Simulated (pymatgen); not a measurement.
# X-ray and neutron powder patterns of LiBH₄

LiBH₄, hexagonal, space group P6₃mc (No. 186); a = 4.323 Å and c = 7.037 Å. The two patterns below are simulations from the same structure, for Cu Kα₁ radiation (1.5406 Å) and neutrons of 1.594 Å (without magnetic scattering). The axis Q = 4π sin θ/λ doesn’t depend on the wavelength, so lines of the same planes stand at the same place.

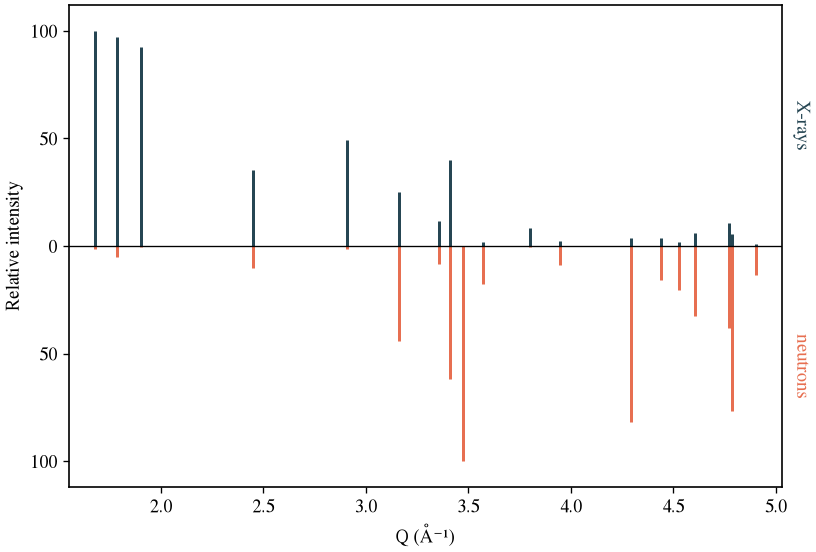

In the range that both cover, (100) (d = 3.744 Å) is the strongest line with X-rays and (201) (d = 1.809 Å) with neutrons. (203) goes from 4 % with X-rays to 82 % with neutrons. (100) goes from 100 % with X-rays to 1 % with neutrons. X-rays scatter from electrons, so B with 5 of them outweighs H with 1, and the atoms' scattering falls off towards high Q. Neutrons scatter from nuclei, without such a fall-off, and with scattering lengths that have nothing to do with the number of electrons: 5.3 fm for B, −1.9 fm for Li and −3.7 fm for H. The negative sign of Li and H means a phase opposite to that of the other nuclei. Both patterns are scaled to their strongest line in the range shown; lines under about 0.5 % are missing.

Measured cost of the runs behind these results (pymatgen, LiBH4), all on 1 thread of Arm Neoverse V2, shared host:

| run | wall time |
| --- | --- |
| X-ray powder pattern | 1.2 s |
| neutron powder pattern | 1.2 s |
